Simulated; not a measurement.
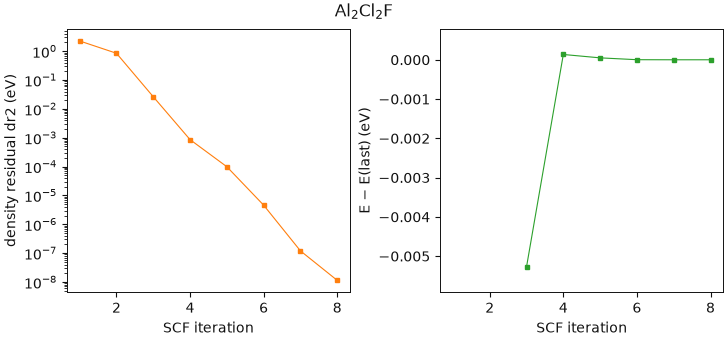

The plot shows the SCF iterations of a calculation: density residual dr2, Harris–Foulkes energy less its last value. The starting density is a sum of atomic densities corrected by a trained network. The first two energies lie far off the scale and aren't drawn.

Al₂Cl₂F (5 atoms in the cell), run with an electronic-structure code.

```
crystal:
  lattice:
    - [-1.9333881209, 2.8005498357, 4.2946315999]
    - [1.9333881209, -2.8005498357, 4.2946315999]
    - [1.9333881209, 2.8005498357, -4.2946315999]
  atoms:
    - { symbol: Al, position: [0.2554280364, 0.5, 0.7554280364] }
    - { symbol: Al, position: [0.7445719636, 0.5, 0.2445719636] }
    - { symbol: Cl, position: [0.7582975165, 0.2582975165, 0.5] }
    - { symbol: Cl, position: [0.2417024835, 0.7417024835, 0.5] }
    - { symbol: F, position: [0.0, 0.0, 0.0] }
basis:
  ecutwfc: 420
kpoints:
  mp_grid: { grid: [12, 12, 12] }
hamiltonian:
  xc: pbe
scf:
  occupations: { method: fermi_dirac, width: 2.0 }
  max_iter: 75
output:
  forces: true
  eigenvalues: true
  stress: true
```

Launched with:
```bash
dft run input.yaml --threads 1 --pin off --max-ram 2560MiB --backend cpu --events-out ev --progress --plain --runs-dir out
```

### How did this run end?

It converged, after 8 iterations. The residual falls at every step.

### Is anything amiss with this input?

The input holds a fault (a smearing of electronvolts). The SCF closed all the same, which doesn't make the results meaningful for the real system.

Run time: the run behind this (5 atoms in its input) needed 59 s on one thread of Intel Xeon at 2.7 GHz, with a peak memory of 1.1 GiB. The host was shared with other jobs. The program was a development build.
